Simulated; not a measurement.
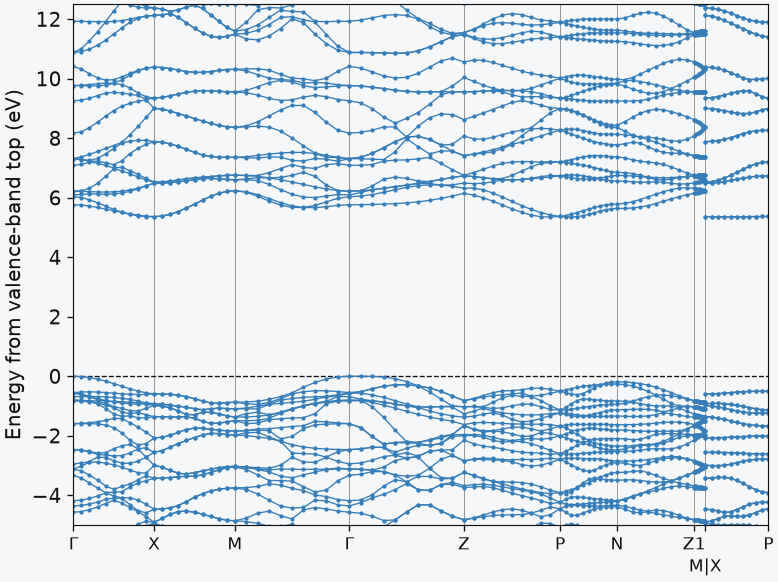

Band structure. Energies are counted from the top of the valence band.

Question: Which Bravais lattice do the labels of the path belong to?

Answer: A body-centred tetragonal lattice: the path Γ–X–M–Γ–Z–P–N–Z1–M|X–P runs through the special points of its Brillouin zone.

The input:

```yaml
crystal:
  lattice:
    - [-3.28625, 3.28625, 2.9816]
    - [3.28625, -3.28625, 2.9816]
    - [3.28625, 3.28625, -2.9816]
  atoms:
    - { symbol: Hf, position: [0.0, 0.0, 0.0] }
    - { symbol: Hf, position: [0.75, 0.25, 0.5] }
    - { symbol: Si, position: [0.5, 0.5, 0.0] }
    - { symbol: Si, position: [0.25, 0.75, 0.5] }
    - { symbol: O, position: [0.6802, 0.4957, 0.8155] }
    - { symbol: O, position: [0.2457, 0.9302, 0.3155] }
    - { symbol: O, position: [0.6802, 0.8647, 0.1845] }
    - { symbol: O, position: [0.6147, 0.9302, 0.6845] }
    - { symbol: O, position: [0.0698, 0.3853, 0.3155] }
    - { symbol: O, position: [0.5043, 0.3198, 0.1845] }
    - { symbol: O, position: [0.0698, 0.7543, 0.6845] }
    - { symbol: O, position: [0.1353, 0.3198, 0.8155] }
hamiltonian:
  xc: pbesol
  pseudopotentials: { kind: paw }
kpoints:
  mp_grid: { grid: [6, 6, 6] }
  band_path:
    path:
      - [[0.0, 0.0, 0.0], [0.0, 0.0, 0.5], [-0.5, 0.5, 0.5], [0.0, 0.0, 0.0], [0.4557963036, 0.4557963036, -0.4557963036], [0.25, 0.25, 0.25], [0.0, 0.5, 0.0], [-0.4557963036, 0.5442036964, 0.4557963036], [-0.5, 0.5, 0.5]]
      - [[0.0, 0.0, 0.5], [0.25, 0.25, 0.25]]
    npoints: 10
scf:
  occupations: { method: fermi_dirac, width: 0.05 }
  n_extra_bands: 30
output:
  forces: true
  stress: true
  eigenvalues: true
  fatbands: true
```

System: HfSiO4, space group I4_1/amd (No. 141), 12 atoms in the primitive cell.

PBEsol, built-in PAW, no spin polarisation, no spin-orbit coupling, 6×6×6 k mesh, 420 eV cutoff, Fermi-Dirac smearing of 0.05 eV.

Question: Metal, semiconductor or insulator, and what is the gap?

Answer: The material is gapped. The gap along this path is 5.35 eV and indirect, from the valence-band top at Γ to the conduction-band bottom between Z and P; the smallest direct gap is 5.74 eV, between P and N. At X the lowest conduction band lies only 0.02 eV higher.

Question: How many bands meet at the valence-band top?

Answer: The top valence level at Γ is a single band, not degenerate (spin aside).

Spin-orbit coupling is left out, which matters for Hf. The PAW data sets were made with another functional. LDA, GGA and most meta-GGA functionals understate gaps. In reduced coordinates of the cell that was run, X is (0, 0, 0.5), M is (−0.5, 0.5, 0.5), Z is (0.456, 0.456, −0.456), P is (0.25, 0.25, 0.25), N is (0, 0.5, 0) and Z1 is (−0.456, 0.544, 0.456).

The PBEsol band structure behind this (12 atoms in its input) took 20 s of wall time on 4 threads of Arm Neoverse V1, with a peak memory of 0.82 GiB. Launch command: `dft run input.yaml --threads 4 --pin off --max-ram 11264MiB --backend cpu --events-out ev --progress --plain --runs-dir out`. The host was shared, and the program was a development build.
